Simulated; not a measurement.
# Li7Sb: a trial structure relaxed, part 2 of 3

The task: take a trial cell of Li7Sb to zero force and stress.

DFT PBE, scalar-relativistic, plane waves, PAW.

### 3 Rough relaxation on the coarse mesh

input.yaml

```yaml
crystal:
  lattice:
    - [0.0, 3.71277115, 3.71277115]
    - [3.71277115, 0.0, 3.71277115]
    - [3.71277115, 3.71277115, 0.0]
  atoms:
    - { symbol: Li, position: [0.5, 0.0, 0.0] }
    - { symbol: Li, position: [0.0, 0.5, 0.5] }
    - { symbol: Li, position: [0.0, 0.5, 0.0] }
    - { symbol: Li, position: [0.5, 0.0, 0.5] }
    - { symbol: Li, position: [0.0, 0.0, 0.5] }
    - { symbol: Li, position: [0.5, 0.5, 0.0] }
    - { symbol: Li, position: [0.5, 0.5, 0.5] }
    - { symbol: Sb, position: [0.0, 0.0, 0.0] }
basis:
  ecutwfc: 420
kpoints:
  mp_grid: { grid: [4, 4, 4] }
hamiltonian:
  xc: pbe
scf:
  occupations: { method: gaussian, width: 0.1 }
  lower_state_search: "off"
output:
  forces: true
  stress: true
  eigenvalues: true
relax:
  adjacent_minimum: "off"
  f_tol: 0.04
  max_steps: 70
  cell: { stress_tol: 0.4 }
```

Launch:

```bash
> dft run input.yaml --threads 1 --pin off --max-ram 2560MiB --backend cpu --events-out ev --progress --plain --runs-dir out
```

Log:

```text
Warning: RAYON_NUM_THREADS=1 ignored (pool sized by the plan → 1); use --threads N
Engine: dft, x86_64-unknown-linux-gnu
Pseudopotentials: kind: paw
Pseudopotential: Li, paw, valence charge 3, recommended cutoff 420 eV (normal), Li.paw
Pseudopotential: Sb, paw, valence charge 15, recommended cutoff 420 eV (normal), Sb.paw
Functional definition: PBE
  parameter kappa = 0.804
  parameter beta = 0.06672455060314922
  exchange = pbe_x(kappa = kappa, mu = beta*pi^2/3)
  correlation = pbe_c(beta = beta)
Crystal: 8 atoms, lattice volume = 102.359 Å³
Basis set: ecut = 420 eV, 1989 PW (Γ), exchange–correlation on 72×72×72 points (8 copies of the dense FFT grid, shifted against one another)
Bands: 26, of which v1, the nominal top of the filled ones, is band 18 counted from 1 (17 counted from 0)
Symmetry: 48 space group operations
Space group: Fm-3m (ITA 225), of the structure as read, at distance tolerance 4.7e-5 Å
k-points: 8 of 64
Non-local potential: Li, projectors of the file, l = 0: 3, l = 1: 2, l = 2: 1
Non-local potential: Sb, projectors of the file, l = 0: 2, l = 1: 2, l = 2: 2, l = 3: 2
PAW form: soft (Blöchl's): semilocal exchange-correlation on the pseudo side does not see the compensation charge
PAW one-centre angular grid: Li, 110 points (default); XC on 64 Gauss nodes
PAW one-centre angular grid: Sb, 590 points (default); XC on 64 Gauss nodes
Initial density: superposition of atomic densities (neutral atoms: chi_scale 0, normalization atom), corrected by the library's trained network
Initial wavefunctions: pseudopotential atomic-orbital guess
Functional: x = pbe(κ = 0.804, μ = 0.2195149727645171), c = pbe(β = 0.06672455060314922)
SCF iter   1: F=—  HF=-7917.134882 eV  |F-HF|=—  |Δ(HF+E_count)|=         —  Δρ=3.34e-3  dr2=3.49e-2  ethr=1.77e-3  ⟨swp⟩=8.5  Hψ=1168  notcnv=0  defer=1
preconditioner: auto → Kerker (q_TF=auto, 2.292 Å⁻¹)  [metal: Δε(μ)=0.067 eV  Ē_g=7.294 eV  σ=0.100 eV  W_gap=0.33  n_scr=14 (ndim 8)  ℏωp=12.7 eV  f_vac=0.000  D(μ)=4.82/eV (n_scr^D=50)]
SCF iter   2: F=—  HF=-7917.129237 eV  |F-HF|=—  |Δ(HF+E_count)|=   5.65e-3  Δρ=2.10e-3  dr2=1.47e-2  ethr=9.69e-5  ⟨swp⟩=1.0  Hψ=272  notcnv=0  defer=2
SCF iter   3: F=—  HF=-7917.125450 eV  |F-HF|=—  |Δ(HF+E_count)|=   3.79e-3  Δρ=8.71e-4  dr2=1.46e-3  ethr=4.09e-5  ⟨swp⟩=2.0  Hψ=210  notcnv=0  defer=2
SCF iter   4: F=—  HF=-7917.124936 eV  |F-HF|=—  |Δ(HF+E_count)|=   5.14e-4  Δρ=3.02e-4  dr2=8.30e-5  ethr=4.05e-6  ⟨swp⟩=2.1  Hψ=245  notcnv=0  defer=2
SCF iter   5: F=—  HF=-7917.124930 eV  |F-HF|=—  |Δ(HF+E_count)|=   6.00e-6  Δρ=1.22e-4  dr2=1.34e-5  ethr=2.31e-7  ⟨swp⟩=2.0  Hψ=319  notcnv=0  defer=2
SCF iter   6: F=—  HF=-7917.124923 eV  |F-HF|=—  |Δ(HF+E_count)|=   6.39e-6  Δρ=4.12e-5  dr2=1.54e-6  ethr=3.73e-8  ⟨swp⟩=2.0  Hψ=264  notcnv=0  defer=2
SCF iter   7: F=-7917.124923 eV  HF=-7917.124923 eV  |F-HF|=1.21e-8  |Δ(HF+E_count)|=   6.67e-7  Δρ=4.16e-6  dr2=1.94e-8  ethr=2.78e-10  ⟨swp⟩=7.9  Hψ=900  notcnv=0
SCF 1 converged in 7 iterations: F = -7917.124923 eV  dr2 = 1.94e-8
relax step   1: F+E_penalty+E_count = -7917.12492258 eV  Δ(F+E_penalty+E_count) = +0.000e0 eV  max|allowed force component| = 5.481e-30 eV/Å  Δτ_max = 0.0000 Å  P = +14.998 GPa  Ω = 102.359 Å³  (7 SCF iters, dr2 threshold 1.00e-7 eV, accepted)
Crystal: 8 atoms, lattice volume = 118.070 Å³
Basis set: ecut = 420 eV, 2277 PW (Γ), exchange–correlation on 72×72×72 points (8 copies of the dense FFT grid, shifted against one another)
Initial density: handed on by an earlier stage of this run
Initial wavefunctions: those handed on with the density
iter 1 solved again at ethr=3.61e-4 eV; its pass at ethr=3.10e-3 eV (dr2=1.30e-1 eV) is discarded
SCF iter   1: F=—  HF=-7918.234027 eV  |F-HF|=—  |Δ(HF+E_count)|=         —  Δρ=6.16e-3  dr2=1.34e-1  ethr=3.61e-4  ⟨swp⟩=1.1  Hψ=1374  notcnv=0
preconditioner: auto → Kerker (q_TF=auto, 2.238 Å⁻¹)  [metal: Δε(μ)=0.078 eV  Ē_g=6.843 eV  σ=0.100 eV  W_gap=0.42  n_scr=14 (ndim 8)  ℏωp=11.8 eV  f_vac=0.000  D(μ)=3.79/eV (n_scr^D=26)]
SCF iter   2: F=—  HF=-7918.199031 eV  |F-HF|=—  |Δ(HF+E_count)|=   3.50e-2  Δρ=3.57e-3  dr2=4.30e-2  ethr=3.61e-4  ⟨swp⟩=2.0  Hψ=238  notcnv=0
SCF iter   3: F=—  HF=-7918.185632 eV  |F-HF|=—  |Δ(HF+E_count)|=   1.34e-2  Δρ=4.19e-4  dr2=1.46e-4  ethr=1.19e-4  ⟨swp⟩=2.0  Hψ=311  notcnv=0
SCF iter   4: F=—  HF=-7918.185679 eV  |F-HF|=—  |Δ(HF+E_count)|=   4.63e-5  Δρ=1.61e-4  dr2=2.61e-5  ethr=4.05e-7  ⟨swp⟩=2.0  Hψ=289  notcnv=0
SCF iter   5: F=—  HF=-7918.185678 eV  |F-HF|=—  |Δ(HF+E_count)|=   1.09e-6  Δρ=3.00e-5  dr2=2.25e-6  ethr=7.25e-8  ⟨swp⟩=2.0  Hψ=214  notcnv=0
SCF iter   6: F=-7918.185677 eV  HF=-7918.185677 eV  |F-HF|=9.80e-8  |Δ(HF+E_count)|=   4.40e-7  Δρ=9.37e-6  dr2=1.65e-7  ethr=2.22e-9  ⟨swp⟩=6.9  Hψ=956  notcnv=0
SCF 2 converged in 6 iterations: F = -7918.185677 eV  dr2 = 1.65e-7
relax step   2: F+E_penalty+E_count = -7918.18567717 eV  Δ(F+E_penalty+E_count) = -1.061e0 eV  max|allowed force component| = 3.295e-30 eV/Å  Δτ_max = 0.0000 Å  P = +7.317 GPa  Ω = 118.070 Å³  energy of the carried Pulay correction = -1.111e-3 eV  (6 SCF iters, dr2 threshold 8.00e-7 eV, accepted)
Crystal: 8 atoms, lattice volume = 134.974 Å³
Basis set: ecut = 420 eV, 2685 PW (Γ), exchange–correlation on 72×72×72 points (8 copies of the dense FFT grid, shifted against one another)
iter 1 solved again at ethr=4.22e-4 eV; its pass at ethr=3.10e-3 eV (dr2=1.52e-1 eV) is discarded
SCF iter   1: F=—  HF=-7918.733337 eV  |F-HF|=—  |Δ(HF+E_count)|=         —  Δρ=5.86e-3  dr2=1.58e-1  ethr=4.22e-4  ⟨swp⟩=1.1  Hψ=1381  notcnv=0
preconditioner: auto → Kerker (q_TF=auto, 2.189 Å⁻¹)  [metal: Δε(μ)=0.099 eV  Ē_g=6.377 eV  σ=0.100 eV  W_gap=0.48  n_scr=26 (ndim 8)  ℏωp=11.1 eV  f_vac=0.000  D(μ)=4.08/eV (n_scr^D=26)]
SCF iter   2: F=—  HF=-7918.695098 eV  |F-HF|=—  |Δ(HF+E_count)|=   3.82e-2  Δρ=3.21e-3  dr2=4.65e-2  ethr=4.22e-4  ⟨swp⟩=1.9  Hψ=248  notcnv=0
SCF iter   3: F=—  HF=-7918.681855 eV  |F-HF|=—  |Δ(HF+E_count)|=   1.32e-2  Δρ=3.86e-4  dr2=2.35e-4  ethr=1.29e-4  ⟨swp⟩=2.0  Hψ=303  notcnv=0
SCF iter   4: F=—  HF=-7918.681988 eV  |F-HF|=—  |Δ(HF+E_count)|=   1.33e-4  Δρ=1.58e-4  dr2=6.17e-5  ethr=6.52e-7  ⟨swp⟩=2.1  Hψ=274  notcnv=0
SCF iter   5: F=—  HF=-7918.681978 eV  |F-HF|=—  |Δ(HF+E_count)|=   9.67e-6  Δρ=2.83e-5  dr2=2.44e-6  ethr=1.71e-7  ⟨swp⟩=2.0  Hψ=227  notcnv=0
SCF iter   6: F=-7918.681978 eV  HF=-7918.681978 eV  |F-HF|=9.34e-8  |Δ(HF+E_count)|=   4.70e-7  Δρ=6.89e-6  dr2=1.44e-7  ethr=2.22e-9  ⟨swp⟩=7.1  Hψ=913  notcnv=0
SCF 3 converged in 6 iterations: F = -7918.681978 eV  dr2 = 1.44e-7
relax step   3: F+E_penalty+E_count = -7918.68197758 eV  Δ(F+E_penalty+E_count) = -4.963e-1 eV  max|allowed force component| = 4.827e-30 eV/Å  Δτ_max = 0.0000 Å  P = +2.559 GPa  Ω = 134.974 Å³  energy of the carried Pulay correction = -2.143e-3 eV  (6 SCF iters, dr2 threshold 8.00e-7 eV, accepted)
Crystal: 8 atoms, lattice volume = 146.205 Å³
Basis set: ecut = 420 eV, 2837 PW (Γ), exchange–correlation on 72×72×72 points (8 copies of the dense FFT grid, shifted against one another)
iter 1 solved again at ethr=1.72e-4 eV; its pass at ethr=3.10e-3 eV (dr2=6.20e-2 eV) is discarded
SCF iter   1: F=—  HF=-7918.803679 eV  |F-HF|=—  |Δ(HF+E_count)|=         —  Δρ=3.59e-3  dr2=6.86e-2  ethr=1.72e-4  ⟨swp⟩=1.4  Hψ=1271  notcnv=0
preconditioner: auto → Resta (q_TF=auto, 2.160 Å⁻¹)  ε∞=4.1  [insulator: Δε(μ)=0.105 eV  Ē_g=6.065 eV  σ=0.100 eV  W_gap=0.51  n_scr=26 (ndim 8)  ℏωp=10.6 eV  f_vac=0.000  D(μ)=4.86/eV (n_scr^D=26)  ε∞_Penn≈4.1]
SCF iter   2: F=—  HF=-7918.784063 eV  |F-HF|=—  |Δ(HF+E_count)|=   1.96e-2  Δρ=1.15e-3  dr2=4.93e-3  ethr=1.72e-4  ⟨swp⟩=2.1  Hψ=264  notcnv=0
SCF iter   3: F=—  HF=-7918.782777 eV  |F-HF|=—  |Δ(HF+E_count)|=   1.29e-3  Δρ=2.58e-4  dr2=1.23e-4  ethr=1.37e-5  ⟨swp⟩=2.5  Hψ=318  notcnv=0
SCF iter   4: F=—  HF=-7918.782813 eV  |F-HF|=—  |Δ(HF+E_count)|=   3.59e-5  Δρ=6.15e-5  dr2=1.23e-5  ethr=3.40e-7  ⟨swp⟩=2.0  Hψ=303  notcnv=0
SCF iter   5: F=-7918.782809 eV  HF=-7918.782809 eV  |F-HF|=3.21e-8  |Δ(HF+E_count)|=   4.34e-6  Δρ=1.52e-5  dr2=3.64e-7  ethr=2.22e-9  ⟨swp⟩=6.6  Hψ=1108  notcnv=0
SCF 4 converged in 5 iterations: F = -7918.782809 eV  dr2 = 3.64e-7
relax step   4: F+E_penalty+E_count = -7918.78280854 eV  Δ(F+E_penalty+E_count) = -1.008e-1 eV  max|allowed force component| = 2.208e-30 eV/Å  Δτ_max = 0.0000 Å  P = +0.441 GPa  Ω = 146.205 Å³  energy of the carried Pulay correction = -2.752e-3 eV  (5 SCF iters, dr2 threshold 8.00e-7 eV, accepted)
Crystal: 8 atoms, lattice volume = 148.783 Å³
Basis set: ecut = 420 eV, 2891 PW (Γ), exchange–correlation on 72×72×72 points (8 copies of the dense FFT grid, shifted against one another)
iter 1 solved again at ethr=8.97e-6 eV; its pass at ethr=3.10e-3 eV (dr2=3.23e-3 eV) is discarded
SCF iter   1: F=—  HF=-7918.787471 eV  |F-HF|=—  |Δ(HF+E_count)|=         —  Δρ=8.15e-4  dr2=3.65e-3  ethr=8.97e-6  ⟨swp⟩=2.0  Hψ=1159  notcnv=0
preconditioner: auto → Resta (q_TF=auto, 2.154 Å⁻¹)  ε∞=4.1  [insulator: Δε(μ)=0.121 eV  Ē_g=5.958 eV  σ=0.100 eV  W_gap=0.58  n_scr=26 (ndim 8)  ℏωp=10.5 eV  f_vac=0.000  D(μ)=4.91/eV (n_scr^D=26)  ε∞_Penn≈4.1]
SCF iter   2: F=—  HF=-7918.786458 eV  |F-HF|=—  |Δ(HF+E_count)|=   1.01e-3  Δρ=2.67e-4  dr2=2.69e-4  ethr=8.97e-6  ⟨swp⟩=2.0  Hψ=225  notcnv=0
SCF iter   3: F=—  HF=-7918.786457 eV  |F-HF|=—  |Δ(HF+E_count)|=   4.34e-7  Δρ=5.87e-5  dr2=8.01e-6  ethr=7.46e-7  ⟨swp⟩=2.0  Hψ=253  notcnv=0
SCF iter   4: F=-7918.786455 eV  HF=-7918.786455 eV  |F-HF|=2.27e-7  |Δ(HF+E_count)|=   2.32e-6  Δρ=1.12e-5  dr2=3.92e-7  ethr=1.35e-9  ⟨swp⟩=7.9  Hψ=1034  notcnv=0
SCF 5 converged in 4 iterations: F = -7918.786455 eV  dr2 = 3.92e-7
relax step   5: F+E_penalty+E_count = -7918.78645488 eV  Δ(F+E_penalty+E_count) = -3.646e-3 eV  max|allowed force component| = 2.486e-29 eV/Å  Δτ_max = 0.0000 Å  P = +0.032 GPa  Ω = 148.783 Å³  energy of the carried Pulay correction = -2.885e-3 eV  (4 SCF iters, dr2 threshold 4.87e-7 eV, accepted)
Basis set: ecut = 420 eV, 2891 PW (Γ), exchange–correlation on 80×80×80 points (8 copies of the dense FFT grid, shifted against one another)
Initial wavefunctions: pseudopotential atomic-orbital guess (no wavefunctions were taken with the density)
iter 1 solved again at ethr=1.96e-6 eV; its pass at ethr=3.10e-3 eV (dr2=7.05e-4 eV) is discarded
SCF iter   1: F=—  HF=-7918.802430 eV  |F-HF|=—  |Δ(HF+E_count)|=         —  Δρ=1.04e-3  dr2=9.66e-5  ethr=1.96e-6  ⟨swp⟩=2.4  Hψ=1530  notcnv=0
preconditioner: auto → Resta (q_TF=auto, 2.154 Å⁻¹)  ε∞=4.1  [insulator: Δε(μ)=0.127 eV  Ē_g=5.944 eV  σ=0.100 eV  W_gap=0.61  n_scr=26 (ndim 8)  ℏωp=10.5 eV  f_vac=0.000  D(μ)=4.84/eV (n_scr^D=26)  ε∞_Penn≈4.1]
SCF iter   2: F=—  HF=-7918.809188 eV  |F-HF|=—  |Δ(HF+E_count)|=   6.76e-3  Δρ=5.14e-4  dr2=1.80e-5  ethr=2.68e-7  ⟨swp⟩=2.5  Hψ=363  notcnv=0
SCF iter   3: F=—  HF=-7918.811368 eV  |F-HF|=—  |Δ(HF+E_count)|=   2.18e-3  Δρ=8.72e-5  dr2=2.78e-6  ethr=5.00e-8  ⟨swp⟩=2.0  Hψ=357  notcnv=0
SCF iter   4: F=—  HF=-7918.811430 eV  |F-HF|=—  |Δ(HF+E_count)|=   6.19e-5  Δρ=1.56e-5  dr2=9.52e-8  ethr=7.73e-9  ⟨swp⟩=2.0  Hψ=258  notcnv=0
SCF iter   5: F=—  HF=-7918.811431 eV  |F-HF|=—  |Δ(HF+E_count)|=   1.53e-6  Δρ=2.49e-6  dr2=6.92e-9  ethr=2.64e-10  ⟨swp⟩=3.0  Hψ=376  notcnv=0
SCF iter   6: F=-7918.811431 eV  HF=-7918.811431 eV  |F-HF|=9.82e-11  |Δ(HF+E_count)|=   2.28e-8  Δρ=2.34e-7  dr2=9.52e-11  ethr=1.42e-11  ⟨swp⟩=4.9  Hψ=668  notcnv=0
SCF 6 converged in 6 iterations: F = -7918.811431 eV  dr2 = 9.52e-11
relax step   6: F+E_penalty+E_count = -7918.81143118 eV  Δ(F+E_penalty+E_count) = -2.498e-2 eV  max|allowed force component| = 2.168e-29 eV/Å  Δτ_max = 0.0000 Å  P = +0.389 GPa  Ω = 148.783 Å³  stress off target by 3.89e-1 GPa  SCF on the basis re-selected at this cell (its energy is not comparable with the rows above)  (6 SCF iters)
basis re-selected at this cell: Δ(F+E_penalty+E_count) = -2.498e-2 eV, ΔP = +0.357 GPa vs the last step (what re-selecting the basis moved, of the pressure what is left beyond the Pulay correction that the steps carried, after the strain that the cell walked since its last selection, with what the two solves' SCF thresholds leave and, on support functions, any second-order correction that the steps lacked; it is no measure of the basis error at this ecutwfc). The dense FFT grid was sized anew with the basis: this SCF ran on 40×40×40 points, the steps before it on 36×36×36, so part of this shift can come from that change (see relax.cell in the input reference). This SCF's stress stands 3.89e-1 GPa from its target on what of the cell is left free (relax.cell.stress_tol is 4.00e-1 GPa) and its largest allowed force component is 2.17e-29 eV/Å (relax.f_tol is 4.00e-2 eV/Å): within both
SCF converged after 6 iterations
Free energy (F): -7918.811431 eV
Harris-Foulkes:  -7918.811431 eV  (|F-HF|=9.82e-11)
Internal energy: -7918.787269 eV  (E = F + TS)
E sigma→0 (E₀):  -7918.799350 eV
Entropy (-TS):   -0.024162 eV (-3.020 meV/atom)
Fermi energy:    3.532890 eV
--- Per-component energies (eV) ---
  E_band       = -851.119568
  E_kinetic    = 358.995289
  E_local      = -2990.580824  (includes V_loc(G=0)·N_el)
  E_nonlocal   = 130.247498
  E_hartree    = 1212.728137
  E_xc         = -211.286408
  E_vxc        = -190.187677  (∫ρ·V_xc dr)
  E_paw        = -4723.537312  (= ΣΔE_a)
  E_vpaw       = -585.050184  (= ΣTr[D̂ρ^β])
  E_aug_tail   = 0.000080  (compensation charges beyond the density's cutoff)
  E_ewald      = -1695.353728
  E_smearing   = -0.024162  (= −TS)
  E_closure    = 0.000000  (closes the sum)
  Σ components = -7918.811431   (vs F -7918.811431, Δ=0.00e0)
--- Forces (eV/Å), atoms counted from 1 ---
  atom   1  Li     0.00000000    -0.00000000     0.00000000
  atom   2  Li     0.00000000    -0.00000000    -0.00000000
  atom   3  Li     0.00000000    -0.00000000    -0.00000000
  atom   4  Li     0.00000000    -0.00000000    -0.00000000
  atom   5  Li     0.00000000    -0.00000000    -0.00000000
  atom   6  Li     0.00000000    -0.00000000     0.00000000
  atom   7  Li     0.00000000    -0.00000000    -0.00000000
  atom   8  Sb     0.00000000    -0.00000000    -0.00000000
  max |Σ_I F_I| component: 1.80e-28 eV/Å
--- Stress (GPa, compression-positive) ---
        0.388990       0.000000      -0.000000
        0.000000       0.388990       0.000000
       -0.000000       0.000000       0.388990
  P = ⅓ Tr σ = 0.3890 GPa (3.890 kbar)
--- Band table (eV; the first three rows and the last of 8) ---
  k-point 0: bands = ["-43.5339", "-43.0044", "-42.9874", "-42.9874", "-42.9874", "-42.9793", "-42.9793", "-25.1792", "-25.1792", "-25.1792", "-25.1735", "-25.1735", "-5.6867", "0.9690", "0.9690", "0.9690", "1.5292", "3.2887", "4.2086", "4.2086", "4.2086", "6.1225", "6.1225", "6.1225", "7.6013", "7.6013"]
  k-point 1: bands = ["-43.5338", "-43.0019", "-42.9899", "-42.9862", "-42.9862", "-42.9805", "-42.9805", "-25.1793", "-25.1793", "-25.1793", "-25.1735", "-25.1735", "-5.6615", "0.1326", "1.0398", "1.0398", "2.4305", "3.3795", "3.8500", "3.8594", "3.8594", "6.4559", "6.4559", "7.5327", "8.0059", "8.2976"]
  k-point 2: bands = ["-43.5338", "-42.9960", "-42.9959", "-42.9834", "-42.9834", "-42.9834", "-42.9834", "-25.1794", "-25.1793", "-25.1793", "-25.1735", "-25.1735", "-5.6354", "-0.2566", "1.1175", "1.1175", "2.3087", "3.5736", "3.5736", "3.6469", "5.0218", "5.8786", "7.2696", "7.2696", "7.6663", "7.6663"]
  k-point 7: bands = ["-43.5337", "-42.9935", "-42.9935", "-42.9876", "-42.9875", "-42.9816", "-42.9816", "-25.1795", "-25.1794", "-25.1794", "-25.1736", "-25.1736", "-5.6192", "0.3155", "0.3155", "0.5200", "2.6452", "3.7779", "3.8272", "3.8272", "5.9376", "5.9376", "6.9594", "7.1233", "7.4464", "9.3766"]
--- Relaxed structure (5 steps of the walk, 5 accepted, 1 SCFs on fresh bases) ---
  F+E_penalty+E_count = -7918.81143118 eV   max|allowed force component| = 2.168e-29 eV/Å   (the final SCF, on the basis selected at the relaxed cell)
  cell:  # Å, volume = 148.7834 Å³
    - [3.8995519089254054e-33, 4.205731129905529, 4.205731129905529]
    - [4.205731129905529, 6.496599341941874e-34, 4.205731129905529]
    - [4.205731129905529, 4.205731129905529, -1.6400728730882702e-34]
  atoms:
    - { symbol: Li, position: [0.49999999999999994, 0.0, 0.0] }
    - { symbol: Li, position: [0.0, 0.49999999999999994, 0.4999999999999999] }
    - { symbol: Li, position: [0.0, 0.49999999999999994, 0.0] }
    - { symbol: Li, position: [0.49999999999999994, 0.0, 0.4999999999999999] }
    - { symbol: Li, position: [-9.200247629665745e-36, -9.200247629665745e-36, 0.49999999999999994] }
    - { symbol: Li, position: [0.49999999999999994, 0.49999999999999994, 0.0] }
    - { symbol: Li, position: [0.49999999999999994, 0.49999999999999994, 0.49999999999999994] }
    - { symbol: Sb, position: [-9.084548946539404e-36, 8.290917347123033e-36, 9.861294767232729e-36] }
```

Wall time 11 s (1 thread of Intel Xeon Platinum 8259CL at 2.50GHz (Skylake/Cascade Lake), shared host); peak memory 0.45 GiB.

Step by step:

```csv
step,E - E(step 1) (eV/cell),largest force component (eV/Å),pressure (GPa),volume (Å³)
1,0.0000,0.0000,15.00,102.36
2,-1.0608,0.0000,7.32,118.07
3,-1.5571,0.0000,2.56,134.97
4,-1.6579,0.0000,0.44,146.20
5,-1.6615,0.0000,0.03,148.78
6,-1.6865,0.0000,0.39,148.78
```

Step 1 is the start. Step 6 repeats the geometry before it on a plane-wave basis chosen anew for that cell, so its energy need not be comparable with the rows above.

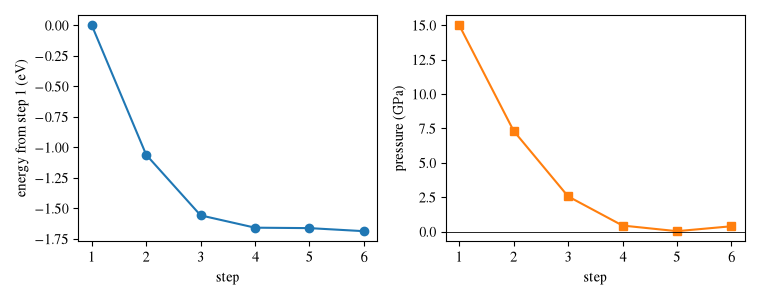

Energy and pressure along the relaxation.

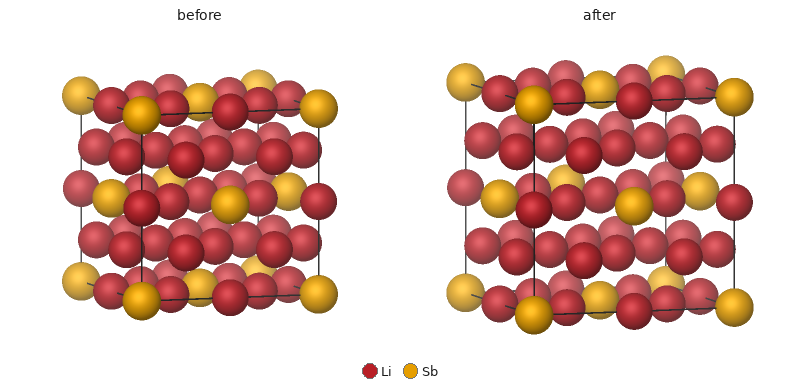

Before and after, at one scale.

Lengths and angles in the start's conventional setting:

|  | before | after | change |
| --- | --- | --- | --- |
| a (Å) | 7.426 | 8.411 | +13.3 % |
| b (Å) | 7.426 | 8.411 | +13.3 % |
| c (Å) | 7.426 | 8.411 | +13.3 % |
| volume (Å³/atom) | 12.79 | 18.60 | +45.4 % |
| shortest distance (Å) | 2.625 | 2.974 | +13.3 % |
| space group (0.01 Å) | Fm-3m | Fm-3m | same |

The run keeps the 48 symmetry operations of the start, so it could not have lowered the symmetry.

(Continued in part 3 of 3.)
